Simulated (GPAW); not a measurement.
# Bands by layer and vacuum level of the (100) face of bcc Ba (6-atom slab), part 2 of 3

Wanted: the bands by layer, the work function or ionisation potential, and valence spectra of the (100) face of bcc Ba (6-atom slab). Spin–orbit coupling is left out of the bands unless a step names it.

GPAW 26.7.0; DFT, PBEsol, PAW datasets of GPAW, plane waves, scalar-relativistic.

So far, work function, upper face (eV): step 2 (relaxing the atoms) 2.39.

## 3. Bands by layer

The main run: bands along the zone's path, each state's share in the top and middle regions, the DOS and the planar potential.

Input file run.py:

```python
import json
import numpy as np
from ase import Atoms
from ase.parallel import paropen
from gpaw import GPAW, PW, FermiDirac, Mixer, MixerDif, setup_paths

setup_paths.insert(0, '.')
atoms = Atoms(['Ba', 'Ba', 'Ba', 'Ba', 'Ba', 'Ba'],
              cell=[[5.013, 0.0, 0.0], [0.0, 5.013, 0.0], [0.0, 0.0, 28.5325]],
              scaled_positions=[[1.0, 1.0, 0.710488], [0.5, 0.5, 0.623914], [1.0, 1.0, 0.543924], [0.5, 0.5, 0.456076], [1.0, 1.0, 0.375908], [0.5, 0.5, 0.289964]],
              pbc=(True, True, True))
params = dict(mode=PW(420),
              xc='PBEsol',
              kpts={'size': (8, 8, 1), 'gamma': True},
              occupations=FermiDirac(0.05),
              nbands=-21,
              maxiter=200,
              txt='gs.txt',
              mixer=Mixer(0.05, 8, 80))
atoms.calc = calc = GPAW(**params)
atoms.get_potential_energy()
ef = calc.get_fermi_level()
nk, ns = len(calc.get_ibz_k_points()), calc.get_number_of_spins()
out = dict(free=atoms.get_potential_energy(force_consistent=True), ef=ef, nel=calc.get_number_of_electrons(), cell=atoms.cell[:], frac=atoms.get_scaled_positions(wrap=False),
           eig=[[calc.get_eigenvalues(k, s) for k in range(nk)] for s in range(ns)], forces=atoms.get_forces(apply_constraint=False))
out['v'] = calc.get_electrostatic_potential().mean(axis=(0, 1))
out['site_potential'] = calc.get_atomic_electrostatic_potentials()
dos = calc.dos(shift_fermi_level=False)
e = ef + np.arange(-30, 12, 0.05)
out['e'], out['dos'] = e - ef, dos.raw_dos(e, width=0.15)
kpts = [[0.5, 0.5, 0.0], [0.475, 0.475, 0.0], [0.45, 0.45, 0.0], [0.425, 0.425, 0.0], ..., [0.5, 0.464286, 0.0]]  # list cut here
bands = calc.fixed_density(kpts=kpts, symmetry='off', txt='bands.txt', convergence={'bands': -5})
out['band_e'] = [[bands.get_eigenvalues(k, s) for k in range(len(kpts))] for s in range(ns)]
bands.write('bands.gpw', mode='all')
with paropen('out.json', 'w') as f:
    json.dump(out, f, default=lambda a: a.tolist())
```

The run is started by

```
gpaw-setup -f PBEsol Ba > setup.log
OMP_NUM_THREADS=1 mpirun -n 4 gpaw python run.py > run.log
```

The log of the run:

```text
__  _  _
 | _ |_)|_||  |
 |__||  | ||/\| - 26.7.0

units:  Angstrom and eV
cores:  4
OpenMP: True

Versions:

Paths:

Git-hashes:

OMP_NUM_THREADS: 1

Environment variables:
  GPAW_CPUPY:          False
  GPAW_DEBUG:          False
  GPAW_MPI_BACKEND:    cgpaw
  GPAW_MPI_OPTIONS:    None
  GPAW_NO_C_EXTENSION: False
  GPAW_NO_GPU_MPI:     False
  GPAW_TRACE:          False
  GPAW_USE_GPUS:       False

Input parameters:
  mode=PW(ecut=420.0),
  kpts=MonkhorstPack(size=(8, 8, 1), gamma=True),
  maxiter=200,
  mixer=Pulay(name='pulay', nmaxold=8, beta=0.05, weight=80, sigma=0.015, g_ss=None),
  nbands=-21,
  occupations=Occupations(name='fermi-dirac', width=0.05, fixmagmom=False),
  xc=XC(name='PBEsol')

Diagonalizing LCAO Hamiltonian
Converting LCAO to pw mode
    .-----------.
   /|           |
  / |           |
 *  |           |
 |  |           |
 |  |           |
 |  |           |
 |  |           |
 |  |           |
 |  |           |
 |  |           |
 |  |           |
 |  |           |
 Ba |           |
 |  |           |
 |  |    Ba     |
 |  |           |
 |  |           |
 |  |           |
 Ba |           |
 |  |           |
 |  |    Ba     |
 |  |           |
 |  |           |
 |  |           |
 Ba |           |
 |  |    Ba     |
 |  |           |
 |  |           |
 |  |           |
 |  |           |
 |  |           |
 |  |           |
 |  |           |
 |  |           |
 |  .-----------.
 | /           /
 |/           /
 *-----------*

Atoms  # Å, Bohr magnetons
|   | symbol |        x |        y |         z |    initial magnetic moments |
|---|--------|----------|----------|-----------|-----------------------------|
| 0 |     Ba | 5.013000 | 5.013000 | 20.271999 | ( 0.0000,  0.0000,  0.0000) |
| 1 |     Ba | 2.506500 | 2.506500 | 17.801826 | ( 0.0000,  0.0000,  0.0000) |
| 2 |     Ba | 5.013000 | 5.013000 | 15.519512 | ( 0.0000,  0.0000,  0.0000) |
| 3 |     Ba | 2.506500 | 2.506500 | 13.012988 | ( 0.0000,  0.0000,  0.0000) |
| 4 |     Ba | 5.013000 | 5.013000 | 10.725595 | ( 0.0000,  0.0000,  0.0000) |
| 5 |     Ba | 2.506500 | 2.506500 |  8.273398 | ( 0.0000,  0.0000,  0.0000) |

Unit cell  # Å
| periodic |        x |        y |         z |   lengths |    angles |
|----------|----------|----------|-----------|-----------|-----------|
|      yes | 5.013000 | 0.000000 |  0.000000 |  5.013000 | 90.000000 |
|      yes | 0.000000 | 5.013000 |  0.000000 |  5.013000 | 90.000000 |
|      yes | 0.000000 | 0.000000 | 28.532500 | 28.532500 | 90.000000 |

Number of symmetries: 8
Symmetry operations  # r_c * U_cc + t_c -> r_c
|   | kind |            matrix            |
|---|------|------------------------------|
| 0 |  E   |  1, 0, 0,  0, 1, 0,  0, 0, 1 |
| 1 |  σ   |  1, 0, 0,  0,-1, 0,  0, 0, 1 |
| 2 |  σ   |  0, 1, 0,  1, 0, 0,  0, 0, 1 |
| 3 |  C4  |  0, 1, 0, -1, 0, 0,  0, 0, 1 |
| 4 |  C4  |  0,-1, 0,  1, 0, 0,  0, 0, 1 |
| 5 |  σ   |  0,-1, 0, -1, 0, 0,  0, 0, 1 |
| 6 |  σ   | -1, 0, 0,  0, 1, 0,  0, 0, 1 |
| 7 |  C2  | -1, 0, 0,  0,-1, 0,  0, 0, 1 |

BZ-sampling:
  Number of BZ points: 64
  Number of IBZ points: 15

  Monkhorst-Pack size: [8, 8, 1]
  Monkhorst-Pack shift: [0.0625, 0.0625, 0.0]

K-points  # in reciprocal-cell coordinates
|     |                                coordinates |     weight |
|-----|--------------------------------------------|------------|
|   0 | (  0.00000000,   0.00000000,   0.00000000) | 0.01562500 |
|   1 | (  0.12500000,   0.00000000,   0.00000000) | 0.06250000 |
|   2 | (  0.12500000,   0.12500000,   0.00000000) | 0.06250000 |
|   3 | (  0.25000000,   0.00000000,   0.00000000) | 0.06250000 |
|   4 | (  0.25000000,   0.12500000,   0.00000000) | 0.12500000 |
|   5 | (  0.25000000,   0.25000000,   0.00000000) | 0.06250000 |
|   6 | (  0.37500000,   0.00000000,   0.00000000) | 0.06250000 |
|   7 | (  0.37500000,   0.12500000,   0.00000000) | 0.12500000 |
|   8 | (  0.37500000,   0.25000000,   0.00000000) | 0.12500000 |
|   9 | (  0.37500000,   0.37500000,   0.00000000) | 0.06250000 |
| ... |                                            |            |
|  14 | (  0.50000000,   0.50000000,   0.00000000) | 0.01562500 |

Plane wave coefficients: 14059
Cutoff: 420.0 eV

Spin-components: 1 (collinear spins)
Bands:           51
Projectors:      36
Spin-degeneracy: 2
Datatype:        complex128

  Storage: CPU
  Wave functions: 172_082_160 bytes (43_020_540 per core)
  Projectors: 70_857_360 bytes (17_714_340 per core)

Parallelization:
  kpt:    4
  domain: 1
  band:   1

Density:
  Valence electrons: 60.0
  Components: 1
  Grid points: [ 24  24 135]
  Charge: 0.0  # |e|

Potential:
  Grid points: [ 24  24 135]

species:
  Ba:
    name:    Barium
    Z:       56.0
    valence: 10
    core:    46
    charge:  0.0  # [|e|]
    compensation charges:
      type: gauss
      rc: 0.37  # [Å]
      lmax: 2
    cutoffs:
      filter: 2.06  # [Å]
      core: 2.33  # [Å]
    projectors
    | kind |    occ | energy [eV] | rcut [Å] |
    |------|--------|-------------|----------|
    |   5s |  2.000 |     -33.673 |    1.164 |
    |   6s |  2.000 |      -3.245 |    1.164 |
    |   5p |  6.000 |     -18.749 |    1.164 |
    |    p |        |       0.000 |    1.164 |
    |    d |        |       0.000 |    1.164 |
    |    d |        |      27.211 |    1.164 |

    Using partial waves for Ba as LCAO basis

Reference energy: -1327144.368162  # eV

eigensolver:
  PPCG
  Converge bands: occupied
  niter=2

density mixing:
  Pulay-Mixer
  Linear mixing parameters: 0.05
  Old densities: 8
  Fourier metric: weight=80, sigma=0.015

occupation numbers:
  Fermi-Dirac:
    width: 0.0500  # eV

poisson solver:
  ecut: 3360.0  # eV

xc functional:
  name: PBEsol with 2 nearest neighbor stencil

Initialization done in: 2.524 s

convergence criteria:
- Maximum [total energy] change in last 3 cyles: 0.0005 eV / valence electron
- Maximum integral of absolute [dens]ity change: 0.0001 electrons / valence electron
- Maximum integral of absolute [eigenst]ate change: 4e-08 eV^2 / valence electron
maximum number of iterations: 200

SCF iterations
|iter     |     time |      energy | eigst |  dens |
|---------|----------|-------------|-------|-------|
|iter:   1|       0s |   -8.843524 | +0.61 |       |
|iter:   2|       4s |  -11.393761 | -0.73 | -1.22 |
|iter:   3|       7s |  -12.164107 | -1.36 | -1.24 |
|iter:   4|      11s |  -12.343396 | -2.10 | -1.24 |
|iter:   5|      14s |  -12.143662 | -2.97 | -1.24 |
|iter:   6|      18s |  -12.046027 | -1.89 | -1.30 |
|iter:   7|      22s |  -12.089759 | -3.29 | -1.23 |
|iter:   8|      25s |  -11.906677 | -4.29 | -1.21 |
|iter:   9|      29s |  -11.550147 | -2.56 | -1.28 |
|iter:  10|      32s |  -11.623503 | -3.47 | -1.63 |
|iter:  11|      36s |  -11.482031 | -3.58 | -1.60 |
|iter:  12|      40s |  -11.464229 | -4.36 | -1.80 |
|iter:  13|      44s |  -11.458159c| -4.02 | -1.89 |
|iter:  14|      47s |  -11.459357c| -5.16 | -2.24 |
|iter:  15|      51s |  -11.455934c| -5.02 | -2.25 |
|iter:  16|      54s |  -11.455592c| -6.39 | -2.32 |
|iter:  17|      58s |  -11.454272c| -4.65 | -2.33 |
|iter:  18|      62s |  -11.453054c| -5.14 | -2.47 |
|iter:  19|      67s |  -11.453189c| -4.76 | -2.47 |
|iter:  20|      71s |  -11.453164c| -6.12 | -2.90 |
|iter:  21|      75s |  -11.453336c| -5.74 | -2.89 |
|iter:  22|      79s |  -11.453360c| -6.87 | -3.21 |
|iter:  23|      82s |  -11.453387c| -6.87 | -3.34 |
|iter:  24|      86s |  -11.453405c| -7.14 | -3.56 |
|iter:  25|      89s |  -11.453407c| -7.70c| -3.78 |
|iter:  26|      93s |  -11.453409c| -7.64c| -3.86 |
|iter:  27|      96s |  -11.453412c| -8.15c| -3.90 |
|iter:  28|      98s |  -11.453413c| -8.34c| -4.03c|

Converged in 28 steps
SCF loop duration: 101.021 s (3.608 s/step)
Energy contributions relative to reference atoms: (reference = -1327144.368162)

Energy contributions:
  Kinetic:          -1.716344
  Coulomb:          12.871405
  Zero:             -0.486756
  External:          0.000000
  Xc:              -22.095394
  Entropy:          -0.052648
  Spinorbit:         0.000000
  ----------------------------
  Free energy:     -11.479737
  Extrapolated:    -11.453413

dipole moment: (-91.078799, -91.078799, 0.001208)  # |e|*Ang

Fermi level: 1.520
Eigenvalues  # (at kpt = [0.000, 0.000, 0.000])
| band index |      eig [eV] | occ [0-2] |
|------------|---------------|-----------|
|          0 |       -27.918 |     2.000 |
|        ... |               |           |
|         24 |        -1.075 |     2.000 |
|         25 |        -0.616 |     2.000 |
|         26 |         0.087 |     2.000 |
|         27 |         0.799 |     2.000 |
|         28 |         0.998 |     2.000 |
|         29 |         1.124 |     1.999 |
|         30 |         1.247 |     1.992 |
|         31 |         1.290 |     1.980 |
|         32 |         1.876 |     0.002 |
|         33 |         2.273 |     0.000 |
|         34 |         2.331 |     0.000 |
|         35 |         2.537 |     0.000 |
|         36 |         3.177 |     0.000 |
|         37 |         3.177 |     0.000 |
|         38 |         3.213 |     0.000 |
|         39 |         3.213 |     0.000 |
|        ... |               |           |
|         50 |         4.236 |     0.000 |

No gap
No difference between direct/indirect transitions

Forces  # eV/Ang
|       x |       y |        z |
|---------|---------|----------|
| 0.00000 | 0.00000 | -0.00397 |  # Ba   0
| 0.00000 | 0.00000 | -0.00485 |  # Ba   1
| 0.00000 | 0.00000 | -0.05519 |  # Ba   2
| 0.00000 | 0.00000 |  0.05056 |  # Ba   3
| 0.00000 | 0.00000 |  0.02422 |  # Ba   4
| 0.00000 | 0.00000 | -0.01934 |  # Ba   5

Force computation time: 0.497  # s
```

The job ended after 6.1 min (4 MPI ranks of Intel Xeon Platinum 8488C (Sapphire Rapids), shared host; 24 min of CPU time).

Numbers from this step:

```
free energy               : -11.48 eV
Fermi energy              : 1.520 eV
work function, upper face : 2.405 eV
work function, lower face : 2.405 eV
DOS at the Fermi level    : 6.67 states/eV/cell
```

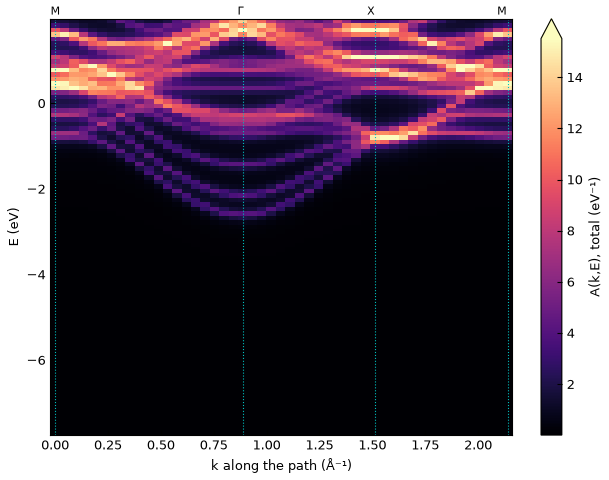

A(k,E), total over k along the path and E. Zero: Fermi level.

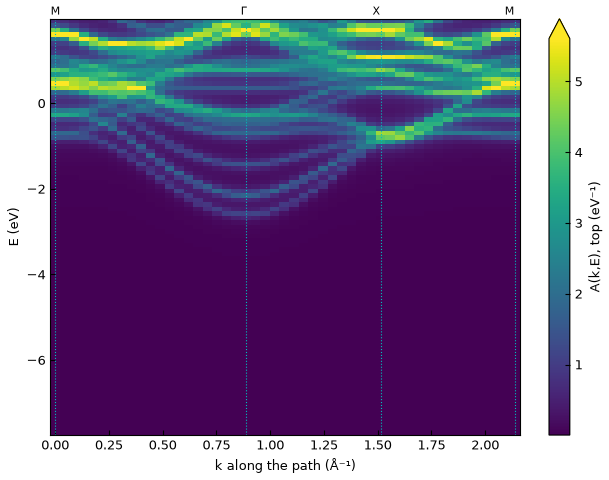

A(k,E), top over k along the path and E. Zero: Fermi level.

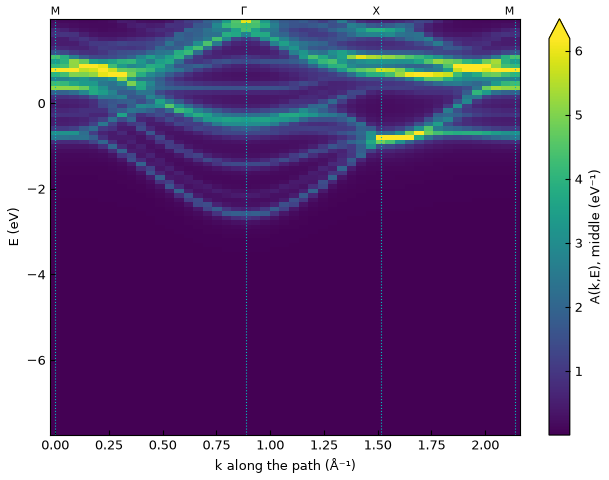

A(k,E), middle over k along the path and E. Zero: Fermi level.

Peaks of A(k,E) at the labelled points: for each region the eleven nearest the zero at most, each over 6 % of that point's highest, and the highest may be left out; weight and spread sum the levels within three half widths or 0.3 eV, so near peaks share levels. Peaks of the spectral function, the first 40 of 64 rows:

```
point  weight on  E (eV)  A (1/eV)  weight near the peak  rms spread of levels (eV)
    M      total   -0.74     8.316                     2                      0.001
    M      total   -0.24      8.65                     2                      0.001
    M      total    0.42     17.32                     6                      0.066
    M      total    0.76     16.56                     8                      0.191
    M      total    1.06     9.854                     4                      0.131
    M      total    1.64     15.61                     4                      0.018
    M        top   -0.74      2.23                 0.523                          0
    M        top   -0.24     3.862                 0.917                      0.001
    M        top    0.42     6.186                  2.22                      0.066
    M        top    0.76     4.194                 2.282                      0.199
    M        top    1.06     2.445                 0.882                      0.131
    M        top    1.64     7.304                 1.886                      0.018
    M     middle   -0.74     3.854                 0.953                      0.001
    M     middle   -0.24     0.942                 0.171                      0.001
    M     middle    0.38     5.549                 1.569                      0.049
    M     middle    0.78     8.146                  3.31                      0.151
    M     middle    1.06     4.971                 2.241                      0.131
    M     middle    1.66     0.948                 0.203                      0.017
    Γ      total   -1.44     4.209                     1                          0
    Γ      total   -0.72     5.155                     2                        0.1
    Γ      total    -0.5     6.573                     5                      0.178
    Γ      total   -0.38     7.483                     4                      0.114
    Γ      total   -0.26     9.055                     4                      0.114
    Γ      total    0.36     4.669                     1                          0
    Γ      total    0.78     7.892                     3                      0.113
    Γ      total    1.02      5.35                     3                      0.113
    Γ      total    1.68     18.39                     7                      0.104
    Γ      total    1.92      13.9                    10                       0.16
    Γ        top    -2.6      1.14                 0.268                          0
    Γ        top   -2.14     1.861                  0.45                          0
    Γ        top   -1.44     1.416                 0.335                          0
    Γ        top   -0.72     1.926                 0.657                      0.097
    Γ        top   -0.52     1.775                 1.663                      0.195
    Γ        top   -0.26     3.448                 1.263                      0.112
    Γ        top    0.36      1.59                 0.332                          0
    Γ        top    0.78     3.407                 1.223                       0.11
    Γ        top       1     1.891                 1.223                       0.11
    Γ        top    1.68     7.008                 2.315                      0.094
    Γ     middle    -2.6     1.872                 0.464                          0
    Γ     middle   -2.14      0.49                   0.1                          0
```

The planar mean, electrostatic potential oscillates, so the rows of the table below give means over windows of 2.38 Å about each position, cut where the curve ends. Its maxima inside the range that stand out by 2 % of the span (Å: eV): 9.5: -0.660, 11.8: -1.22, 14.3: -0.344, 16.7: -1.24, 19.0: -0.595. Its minima: 8.2: -12.1, 10.8: -11.6, 13.0: -11.8, 15.5: -11.8, 17.8: -11.6, 20.3: -12.2.

From the Fermi level. Planar mean, electrostatic potential against z; means over each step:

| z (Å) | planar mean, electrostatic potential (eV) |
| --- | --- |
| 1.19 | 2.41 |
| 3.57 | 2.40 |
| 5.95 | 1.83 |
| 8.33 | -5.33 |
| 10.71 | -5.20 |
| 13.09 | -5.22 |
| 15.47 | -5.23 |
| 17.85 | -5.18 |
| 20.23 | -5.32 |
| 22.61 | 1.84 |
| 24.99 | 2.39 |
| 27.37 | 2.41 |

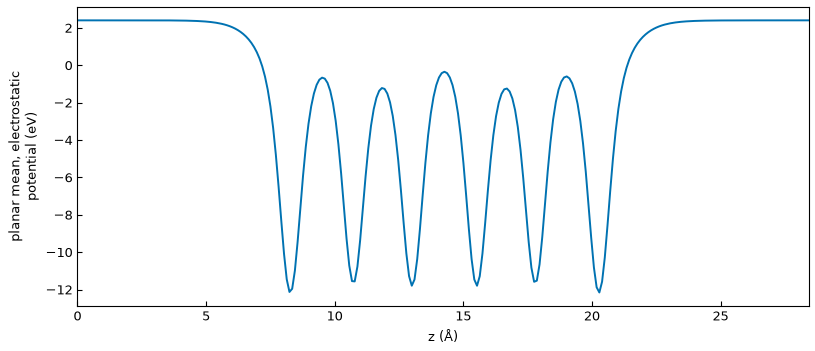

Planar mean, electrostatic potential, plotted against z.

The DOS has structure finer than the step of the table below, so its rows give means over 1 eV, whole bins alone (the curve runs from -16.1 to 1.8 eV). Peaks (eV: height): -14.6: 42.0, -13.8: 50.6, 0.8: 21.8.

Table of DOS by E, zero at the Fermi level; means over each step:

| E (eV) | DOS (states/eV/cell) |
| --- | --- |
| -15 | 9.65 |
| -14 | 26.1 |
| -13 | 0.275 |
| -12 | 0 |
| -11 | 0 |
| -10 | 0 |
| -9 | 0 |
| -8 | 0 |
| -7 | 0 |
| -6 | 0 |
| -5 | 0 |
| -4 | 0 |
| -3 | 0.0733 |
| -2 | 1.34 |
| -1 | 5.34 |
| 0 | 10.7 |
| 1 | 17.7 |

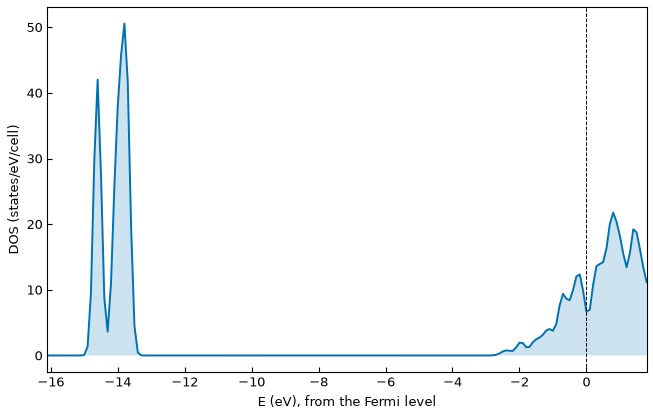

DOS against E.

Electrostatic potential energy averaged over the atom's compensation charge by atom:

| atom | electrostatic potential energy averaged over the atom's compensation charge (eV) |
| --- | --- |
| Ba1 | -173 |
| Ba2 | -172 |
| Ba3 | -172 |
| Ba4 | -172 |
| Ba5 | -172 |
| Ba6 | -173 |

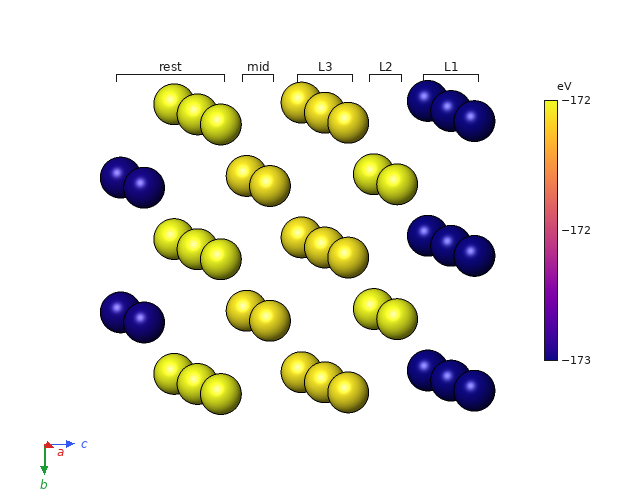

Atoms coloured by electrostatic potential energy averaged over the atom's compensation charge. 2×2×1 cells are drawn. Some periodic images of atoms are drawn too.

States with weight above 0.08 nearest the zero at M of the zone, within the window kept, -2.6 to 1.9 eV (levels that the program groups as degenerate share a row):

```
E (eV)  weight, total  weight, top  weight, middle
 -0.73           1.00         0.20            0.48
 -0.73           1.00         0.33            0.48
 -0.24           1.00         0.48            0.09
 -0.24           1.00         0.44            0.09
  0.36           1.00         0.40            0.43
  0.36           1.00         0.16            0.43
  0.42           2.00         0.77            0.57
  0.52           2.00         0.88            0.14
  0.74           2.00         0.52            0.93
  0.80           2.00         0.41            1.17
```

States with weight above 0.08 nearest the zero at Γ of the zone, within the window kept, -2.6 to 1.9 eV (levels that the program groups as degenerate share a row):

```
E (eV)  weight, total  weight, top  weight, middle
 -1.43           1.00         0.34            0.33
 -0.72           1.00         0.40            0.20
 -0.52           1.00         0.26            0.48
 -0.40           1.00         0.17            0.66
 -0.27           1.00         0.39            0.21
 -0.23           1.00         0.44            0.12
  0.35           1.00         0.33            0.35
  0.75           1.00         0.50            0.01
  0.81           1.00         0.39            0.03
  1.02           1.00         0.34            0.33
```

States with weight above 0.08 nearest the zero at X of the zone, within the window kept, -2.6 to 1.9 eV (levels that the program groups as degenerate share a row):

| E (eV) | weight, total | weight, top | weight, middle |
| --- | --- | --- | --- |
| -0.86 | 2.00 | 0.71 | 0.59 |
| -0.83 | 2.00 | 0.29 | 1.42 |
| -0.69 | 1.00 | 0.94 | 0.02 |
| -0.69 | 1.00 | 0.03 | 0.02 |
| 0.36 | 2.00 | 0.91 | 0.18 |
| 0.72 | 1.00 | 0.17 | 0.48 |
| 0.72 | 1.00 | 0.34 | 0.49 |
| 0.77 | 1.00 | 0.60 | 0.32 |
| 0.77 | 1.00 | 0.09 | 0.32 |
| 1.06 | 1.00 | 0.20 | 0.50 |

The largest force component on a free atom is 0.024 eV/Å, so the atoms are at rest for these settings too.

[end of part 2 of 3]

[Logs are printed without paths, hosts, clocks, repeated set-up lines and the standing remarks that a program may print on its own settings, such as how far it seeks lower states.]

[Hosts, paths, dates, database ids (printed as entryN), source tags and the programs' standing remarks are cut or masked in the printed files.]

[Maps of the electrostatic potential energy from the unnamed code leave out the sawtooth potential of an applied field or a dipole correction, so their vacuum need not be flat; work functions include it.]
